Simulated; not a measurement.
# Electron–phonon coupling in Pd

Palladium (Pd, space group Fm3̄m, No. 225), with a = 3.945 Å. Computed with PBE: phonons by linear response on 8 × 8 × 8 wavevectors and couplings interpolated to a 44 × 44 × 44 mesh, at the computed lattice constants.

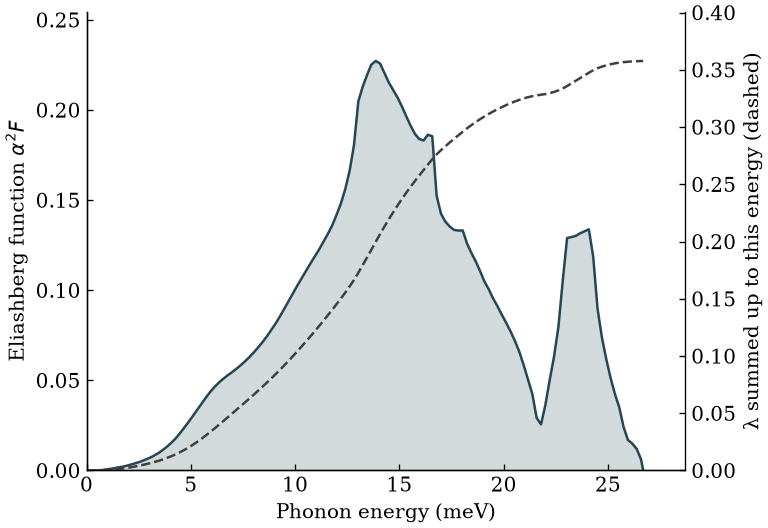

α²F counts the phonons at each energy, weighted by how strongly they scatter electrons at the Fermi level; λ is twice the integral of α²F(ω)/ω. The dashed line ends at λ = 0.36. Half of it comes from phonons under 13.2 meV. The logarithmic mean of the phonon energies, weighted by the coupling, is 11.9 meV. The density of states at the Fermi level is 1.37 per eV, spin and cell. Halving the mesh of the coupling within this run changes λ by 2 %, so it is settled no better than that.

Measured cost: 7.3 min on 1 × NVIDIA GB200 with 16 threads of Arm Neoverse V2, shared host (DFPT phonons and electron-phonon coupling, PBE, Pd, 1 atom, k-mesh 24×24×24, cutoff 420 eV, q-mesh 8×8×8, dense mesh 44×44×44).
